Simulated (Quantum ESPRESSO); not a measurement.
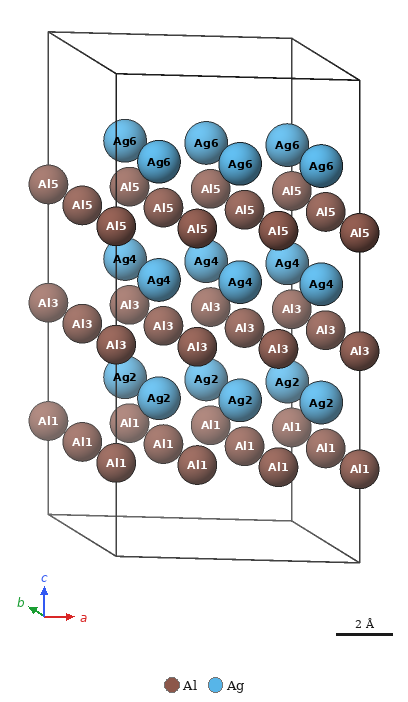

**Figure 1.** The starting structure (spheres-only view of the 3 × 2 repeat of the cell, with the vacuum cut short, seen slightly off an axis; atoms are numbered from 1 in the order of the input). An atom can appear more than once, as a periodic image.

## AlAg: geometry relaxation (part 1 of 3)

The run: geometry relaxation of AlAg (slab, 6 atoms in the cell). Method and program: Kohn-Sham DFT of a periodic cell, revPBE with D3(BJ), SSSP 1.3 efficiency PBE, no spin polarisation (Quantum ESPRESSO 7.5).

The structure derives from a Materials Project entry.

### The input
```
&CONTROL
  calculation = 'relax'
  prefix = 'pwscf'
  outdir = './tmp'
  pseudo_dir = './pseudo'
  tprnfor = .true.
  disk_io = 'low'
  nstep = 40
  forc_conv_thr = 0.001
  etot_conv_thr = 0.0001
  tefield = .true.
  dipfield = .true.
  max_seconds = 2720
/
&SYSTEM
  ibrav = 0
  nat = 6
  ntyp = 4
  ecutwfc = 60
  ecutrho = 440
  nbnd = 44
  input_dft = 'revpbe'
  occupations = 'smearing'
  smearing = 'gaussian'
  degauss = 0.00999582
  vdw_corr = 'grimme-d3'
  dftd3_version = 4
  edir = 3
  emaxpos = 0.9808
  eopreg = 0.0384
  eamp = 0
/
&ELECTRONS
  conv_thr = 1.2d-07
  electron_maxstep = 150
  mixing_beta = 0.3
  mixing_mode = 'local-TF'
  tqr = .true.
/
&IONS
  upscale = 10
  ion_dynamics = 'bfgs'
/
ATOMIC_SPECIES
Al    26.9815 Al.pbe-n-kjpaw_psl.1.0.0.UPF
Ag   107.8682 Ag_ONCV_PBE-1.0.oncvpsp.upf
Al9   26.9815 Al.pbe-n-kjpaw_psl.1.0.0.UPF
Ag9  107.8682 Ag_ONCV_PBE-1.0.oncvpsp.upf
CELL_PARAMETERS angstrom
   2.9263865524    0.0000000000    0.0000000000
  -1.4631932762    2.5343250957    0.0000000000
   0.0000000000    0.0000000000   26.0690110750
ATOMIC_POSITIONS crystal
Al9    0.0000000000    0.0000000000    0.2876979099  0 0 0
Ag9    0.6666666700    0.3333333400    0.3726187460  0 0 0
Al9    0.0000000000    0.0000000000    0.4575395820  0 0 0
Ag     0.6666666700    0.3333333400    0.5424604180
Al     0.0000000000    0.0000000000    0.6273812540
Ag     0.6666666700    0.3333333400    0.7123020901
K_POINTS automatic
6 6 1 0 0 0
```

Run as:
```bash
OMP_NUM_THREADS=1 mpirun -n 2 pw.x -nk 2 -in pw.in > pw.out
```

### Output
```
This program is part of the open-source Quantum ESPRESSO suite
     for quantum simulation of materials; please cite
         "P. Giannozzi et al., J. Phys.:Condens. Matter 21 395502 (2009);
         "P. Giannozzi et al., J. Phys.:Condens. Matter 29 465901 (2017);
         "P. Giannozzi et al., J. Chem. Phys. 152 154105 (2020);
          URL
     in publications or presentations arising from this work. More details at

     Presently no symmetry can be used with electric field

     file Al.pbe-n-kjpaw_psl.1.0.0.UPF: wavefunction(s)  3S 3P renormalized
     file Al.pbe-n-kjpaw_psl.1.0.0.UPF: wavefunction(s)  3S 3P renormalized

     IMPORTANT: XC functional enforced from input :
     Exchange-correlation= REVPBE
                           (   1   4   4   4   0   0   0)
     Any further DFT definition will be discarded
     Please, verify this is what you really want

     K-points division:     npool     =       2
     Subspace diagonalization in iterative solution of the eigenvalue problem:
     a serial algorithm will be used

     G-vector sticks info
     --------------------
     sticks:   dense  smooth     PW     G-vecs:    dense   smooth      PW
     Sum         925     511    163               203489    82101   15445

     Using Slab Decomposition

     bravais-lattice index     =            0
     lattice parameter (alat)  =       5.5301  a.u.
     unit-cell volume          =    1304.7136 (a.u.)^3
     number of atoms/cell      =            6
     number of atomic types    =            4
     number of electrons       =        66.00
     number of Kohn-Sham states=           44
     kinetic-energy cutoff     =      60.0000  Ry
     charge density cutoff     =     440.0000  Ry
     scf convergence threshold =      1.2E-07
     mixing beta               =       0.3000
     number of iterations used =            8  local-TF  mixing
     energy convergence thresh.=      1.0E-04
     force convergence thresh. =      1.0E-03
     Exchange-correlation= REVPBE
                           (   1   4   4   4   0   0   0)
     nstep                     =           40

     celldm(1)=   5.530069  celldm(2)=   0.000000  celldm(3)=   0.000000
     celldm(4)=   0.000000  celldm(5)=   0.000000  celldm(6)=   0.000000

     crystal axes: (cart. coord. in units of alat)
               a(1) = (   1.000000   0.000000   0.000000 )
               a(2) = (  -0.500000   0.866025   0.000000 )
               a(3) = (   0.000000   0.000000   8.908260 )

     reciprocal axes: (cart. coord. in units 2 pi/alat)
               b(1) = (  1.000000  0.577350 -0.000000 )
               b(2) = (  0.000000  1.154701  0.000000 )
               b(3) = (  0.000000 -0.000000  0.112255 )

     PseudoPot. # 1 for Al read from file:
     Al.pbe-n-kjpaw_psl.1.0.0.UPF
     Pseudo is Projector augmented-wave + core cor, Zval =  3.0
     Generated using "atomic" code by A. Dal Corso  v.5.1
     Shape of augmentation charge: PSQ
     Using radial grid of 1135 points,  6 beta functions with:
                l(1) =   0
                l(2) =   0
                l(3) =   1
                l(4) =   1
                l(5) =   2
                l(6) =   2
     Q(r) pseudized with 0 coefficients

     PseudoPot. # 2 for Ag read from file:
     Ag_ONCV_PBE-1.0.oncvpsp.upf
     Pseudo is Norm-conserving, Zval = 19.0
     Generated using ONCVPSP code by D. R. Hamann
     Using radial grid of 1398 points,  6 beta functions with:
                l(1) =   0
                l(2) =   0
                l(3) =   1
                l(4) =   1
                l(5) =   2
                l(6) =   2

     PseudoPot. # 3 for Al read from file:
     Al.pbe-n-kjpaw_psl.1.0.0.UPF
     Pseudo is Projector augmented-wave + core cor, Zval =  3.0
     Generated using "atomic" code by A. Dal Corso  v.5.1
     Shape of augmentation charge: PSQ
     Using radial grid of 1135 points,  6 beta functions with:
                l(1) =   0
                l(2) =   0
                l(3) =   1
                l(4) =   1
                l(5) =   2
                l(6) =   2
     Q(r) pseudized with 0 coefficients

     PseudoPot. # 4 for Ag read from file:
     Ag_ONCV_PBE-1.0.oncvpsp.upf
     Pseudo is Norm-conserving, Zval = 19.0
     Generated using ONCVPSP code by D. R. Hamann
     Using radial grid of 1398 points,  6 beta functions with:
                l(1) =   0
                l(2) =   0
                l(3) =   1
                l(4) =   1
                l(5) =   2
                l(6) =   2

     atomic species   valence    mass     pseudopotential
     Al                3.00    26.98150     Al( 1.00)
     Ag               19.00   107.86820     Ag( 1.00)
     Al9               3.00    26.98150     Al( 1.00)
     Ag9              19.00   107.86820     Ag( 1.00)

     No symmetry found

   Cartesian axes

     site n.     atom                  positions (alat units)
         1        Al9    tau(   1) = (   0.0000000   0.0000000   2.5628877  )
         2        Ag9    tau(   2) = (   0.5000000   0.2886751   3.3193845  )
         3        Al9    tau(   3) = (   0.0000000   0.0000000   4.0758814  )
         4        Ag     tau(   4) = (   0.5000000   0.2886751   4.8323782  )
         5        Al     tau(   5) = (   0.0000000   0.0000000   5.5888751  )
         6        Ag     tau(   6) = (   0.5000000   0.2886751   6.3453719  )

     --------------------------------------------
     DFT-D3 Dispersion Correction (3-body terms):
     --------------------------------------------
       Reference C6 values for interpolation:

         atom   Coordination number   C6
         Al         0.000          1081.08
         Al         0.965           875.51
         Al         1.931           513.50
         Al         2.915           307.19
         Al9        0.000          1081.08
         Al9        0.965           875.51
         Al9        1.931           513.50
         Al9        2.915           307.19
         Ag         0.000           853.49
         Ag         0.968           537.23
         Ag9        0.000           853.49
         Ag9        0.968           537.23

       Values used:

         atom   Coordination number  R0_AB[au]  C6      C8
         Al9        6.238            3.789    307.19  29441.29
         Ag9        9.147            3.147    537.23  47741.54
         Al9        8.758            3.789    307.19  29441.29
         Ag         9.163            3.147    537.23  47741.54
         Al         8.745            3.789    307.19  29441.29
         Ag         6.640            3.147    537.23  47741.54

         Molecular C6 ( Ry / a.u.^6 ) =     14852.51

     number of k points=    20  Gaussian smearing, width (Ry)=  0.0100
                       cart. coord. in units 2pi/alat
        k(    1) = (   0.0000000   0.0000000   0.0000000), wk =   0.0555556
        k(    2) = (   0.0000000   0.1924501   0.0000000), wk =   0.1111111
        k(    3) = (   0.0000000   0.3849002   0.0000000), wk =   0.1111111
        k(    4) = (   0.0000000  -0.5773503   0.0000000), wk =   0.0555556
        k(    5) = (   0.1666667   0.0962250   0.0000000), wk =   0.1111111
        k(    6) = (   0.1666667   0.2886751   0.0000000), wk =   0.1111111
        k(    7) = (   0.1666667   0.4811252   0.0000000), wk =   0.1111111
        k(    8) = (   0.1666667  -0.4811252   0.0000000), wk =   0.1111111
        k(    9) = (   0.1666667  -0.2886751   0.0000000), wk =   0.1111111
        k(   10) = (   0.1666667  -0.0962250   0.0000000), wk =   0.1111111
        k(   11) = (   0.3333333   0.1924501   0.0000000), wk =   0.1111111
        k(   12) = (   0.3333333   0.3849002   0.0000000), wk =   0.1111111
        k(   13) = (   0.3333333   0.5773503   0.0000000), wk =   0.1111111
        k(   14) = (   0.3333333  -0.3849002   0.0000000), wk =   0.1111111
        k(   15) = (   0.3333333  -0.1924501   0.0000000), wk =   0.1111111
        k(   16) = (   0.3333333   0.0000000   0.0000000), wk =   0.1111111
        k(   17) = (  -0.5000000  -0.2886751   0.0000000), wk =   0.0555556
        k(   18) = (  -0.5000000  -0.0962250   0.0000000), wk =   0.1111111
        k(   19) = (  -0.5000000   0.0962250   0.0000000), wk =   0.1111111
        k(   20) = (  -0.5000000  -0.8660254   0.0000000), wk =   0.0555556

     Dense  grid:   203489 G-vectors     FFT dimensions: (  40,  40, 360)

     Smooth grid:    82101 G-vectors     FFT dimensions: (  27,  27, 243)
     Real space treatment of Q(r)

     Initializing real-space augmentation for DENSE grid

     Initial potential from superposition of free atoms

     starting charge      65.9923, renormalised to      66.0000

     negative rho (up, down):  6.582E-06 0.000E+00

     Adding external electric field

     Computed dipole along edir(3) :
        Dipole               -0.0243 Ry au,         -0.0618 Debye
        Dipole field         -0.0002 Ry au,

        Potential amp.        0.0222 Ry
        Total length         47.3716 bohr

     Starting wfcs are   42 randomized atomic wfcs +    2 random wfcs
     Checking if some PAW data can be deallocated...

     Self-consistent Calculation

     iteration #  1     ecut=    60.00 Ry     beta= 0.30
     Davidson diagonalization with overlap
     ethr =  1.00E-02,  avg # of iterations =  5.5

     Threshold (ethr) on eigenvalues was too large:
     Diagonalizing with lowered threshold

     Davidson diagonalization with overlap
     ethr =  8.68E-04,  avg # of iterations =  1.2

     negative rho (up, down):  1.552E-08 0.000E+00

     Adding external electric field

     Computed dipole along edir(3) :
        Dipole               -0.0232 Ry au,         -0.0590 Debye
        Dipole field         -0.0002 Ry au,

        Potential amp.        0.0212 Ry
        Total length         47.3716 bohr

     total energy              =    -981.38745743 Ry
     estimated scf accuracy    <       0.56233681 Ry

     iteration #  2     ecut=    60.00 Ry     beta= 0.30
     Davidson diagonalization with overlap
     ethr =  8.52E-04,  avg # of iterations =  1.0

     Adding external electric field

     Computed dipole along edir(3) :
        Dipole               -0.0208 Ry au,         -0.0529 Debye
        Dipole field         -0.0002 Ry au,

        Potential amp.        0.0190 Ry
        Total length         47.3716 bohr

     total energy              =    -981.33797231 Ry
     estimated scf accuracy    <       0.31903533 Ry

     iteration #  3     ecut=    60.00 Ry     beta= 0.30
     Davidson diagonalization with overlap
     ethr =  4.83E-04,  avg # of iterations =  2.0

     Adding external electric field

     Computed dipole along edir(3) :
        Dipole               -0.0241 Ry au,         -0.0613 Debye
        Dipole field         -0.0002 Ry au,

        Potential amp.        0.0220 Ry
        Total length         47.3716 bohr

     total energy              =    -981.35502734 Ry
     estimated scf accuracy    <       0.04519375 Ry

     iteration #  4     ecut=    60.00 Ry     beta= 0.30
     Davidson diagonalization with overlap
     ethr =  6.85E-05,  avg # of iterations =  4.8

     Adding external electric field

     Computed dipole along edir(3) :
        Dipole               -0.0271 Ry au,         -0.0689 Debye
        Dipole field         -0.0003 Ry au,

        Potential amp.        0.0248 Ry
        Total length         47.3716 bohr

     total energy              =    -981.35183760 Ry
     estimated scf accuracy    <       0.03971109 Ry

     iteration #  5     ecut=    60.00 Ry     beta= 0.30
     Davidson diagonalization with overlap
     ethr =  6.02E-05,  avg # of iterations =  2.5

     Adding external electric field

     Computed dipole along edir(3) :
        Dipole               -0.0288 Ry au,         -0.0731 Debye
        Dipole field         -0.0003 Ry au,

        Potential amp.        0.0263 Ry
        Total length         47.3716 bohr

     total energy              =    -981.35277087 Ry
     estimated scf accuracy    <       0.01323048 Ry

     iteration #  6     ecut=    60.00 Ry     beta= 0.30
     Davidson diagonalization with overlap
     ethr =  2.00E-05,  avg # of iterations =  6.9

     Adding external electric field

     Computed dipole along edir(3) :
        Dipole               -0.0376 Ry au,         -0.0957 Debye
        Dipole field         -0.0004 Ry au,

        Potential amp.        0.0343 Ry
        Total length         47.3716 bohr

     total energy              =    -981.35144578 Ry
     estimated scf accuracy    <       0.00500711 Ry

     iteration #  7     ecut=    60.00 Ry     beta= 0.30
     Davidson diagonalization with overlap
     ethr =  7.59E-06,  avg # of iterations =  6.4

     Adding external electric field

     Computed dipole along edir(3) :
        Dipole               -0.0426 Ry au,         -0.1083 Debye
        Dipole field         -0.0004 Ry au,

        Potential amp.        0.0389 Ry
        Total length         47.3716 bohr

     total energy              =    -981.35147673 Ry
     estimated scf accuracy    <       0.00646413 Ry

     iteration #  8     ecut=    60.00 Ry     beta= 0.30
     Davidson diagonalization with overlap
     ethr =  7.59E-06,  avg # of iterations =  2.1

     Adding external electric field

     Computed dipole along edir(3) :
        Dipole               -0.0459 Ry au,         -0.1167 Debye
        Dipole field         -0.0004 Ry au,

        Potential amp.        0.0419 Ry
        Total length         47.3716 bohr

     total energy              =    -981.35160221 Ry
     estimated scf accuracy    <       0.00179695 Ry

     iteration #  9     ecut=    60.00 Ry     beta= 0.30
     Davidson diagonalization with overlap
     ethr =  2.72E-06,  avg # of iterations =  3.6

     negative rho (up, down):  2.254E-03 0.000E+00

     Adding external electric field

     Computed dipole along edir(3) :
        Dipole               -0.0517 Ry au,         -0.1313 Debye
        Dipole field         -0.0005 Ry au,

        Potential amp.        0.0471 Ry
        Total length         47.3716 bohr

     total energy              =    -981.35155683 Ry
     estimated scf accuracy    <       0.00106393 Ry

     iteration # 10     ecut=    60.00 Ry     beta= 0.30
     Davidson diagonalization with overlap
     ethr =  1.61E-06,  avg # of iterations =  6.3

     negative rho (up, down):  2.244E-03 0.000E+00

     Adding external electric field

     Computed dipole along edir(3) :
        Dipole               -0.0496 Ry au,         -0.1260 Debye
        Dipole field         -0.0005 Ry au,

        Potential amp.        0.0452 Ry
        Total length         47.3716 bohr

     total energy              =    -981.35166910 Ry
     estimated scf accuracy    <       0.00015804 Ry

[... 111 further cycles ...]
     iteration #  6     ecut=    60.00 Ry     beta= 0.30
     Davidson diagonalization with overlap
     ethr =  1.94E-10,  avg # of iterations =  2.3

     negative rho (up, down):  2.827E-06 0.000E+00

     Adding external electric field

     Computed dipole along edir(3) :
        Dipole               -0.0256 Ry au,         -0.0651 Debye
        Dipole field         -0.0002 Ry au,

        Potential amp.        0.0234 Ry
        Total length         47.3716 bohr

     total energy              =    -981.35379743 Ry
     estimated scf accuracy    <       0.00000012 Ry

     iteration #  7     ecut=    60.00 Ry     beta= 0.30
     Davidson diagonalization with overlap
     ethr =  1.74E-10,  avg # of iterations =  1.9

     negative rho (up, down):  2.342E-06 0.000E+00

     Adding external electric field

     Computed dipole along edir(3) :
        Dipole               -0.0256 Ry au,         -0.0651 Debye
        Dipole field         -0.0002 Ry au,

        Potential amp.        0.0234 Ry
        Total length         47.3716 bohr

     total energy              =    -981.35379744 Ry
     estimated scf accuracy    <       0.00000003 Ry

     iteration #  8     ecut=    60.00 Ry     beta= 0.30
     Davidson diagonalization with overlap
     ethr =  5.15E-11,  avg # of iterations =  1.0

     negative rho (up, down):  1.012E-06 0.000E+00

     Adding external electric field

     Computed dipole along edir(3) :
        Dipole               -0.0254 Ry au,         -0.0647 Debye
        Dipole field         -0.0002 Ry au,

        Potential amp.        0.0232 Ry
        Total length         47.3716 bohr

     End of self-consistent calculation

          k = 0.0000 0.0000 0.0000 ( 10213 PWs)   bands (ev):

   -88.1259 -88.0304 -87.3887 -51.6886 -51.5675 -51.4958 -51.4958 -51.4096
   -51.4096 -50.8937 -50.7870 -50.7870  -5.1418  -4.5142  -3.7935  -2.1678
    -1.7801  -1.3420  -0.5669  -0.5669  -0.4733  -0.4733  -0.3922   0.1331
     0.1331   0.1345   0.1345   0.2714   0.2714   0.7232   0.9547   0.9547
     2.3430   3.9521   7.0506   8.3502   9.2268   9.4469  10.9476  11.0839
    12.8925  14.0237  16.1802  16.3021

          k = 0.0000 0.1925 0.0000 ( 10192 PWs)   bands (ev):

   -88.1236 -88.0281 -87.3864 -51.6854 -51.5644 -51.5222 -51.5025 -51.4358
   -51.4162 -50.8906 -50.8133 -50.7937  -4.5108  -3.9317  -3.2848  -1.6585
    -1.4105  -0.9416  -0.7194  -0.6244  -0.5390  -0.3141  -0.2150  -0.1234
    -0.0105   0.0468   0.1879   0.1914   0.4785   0.6156   0.8814   1.4910
     3.1979   4.8625   7.5798   8.9669   9.8558  10.0543  11.3589  11.4043
    11.5383  11.9761  12.2060  13.6749

          k = 0.0000 0.3849 0.0000 ( 10260 PWs)   bands (ev):
```

The revPBE+D3(BJ) relaxation behind this (6 atoms in its input) took 18 min of wall time on 2 MPI ranks of Arm Neoverse V2. The host was shared with other jobs, which can slow a run.
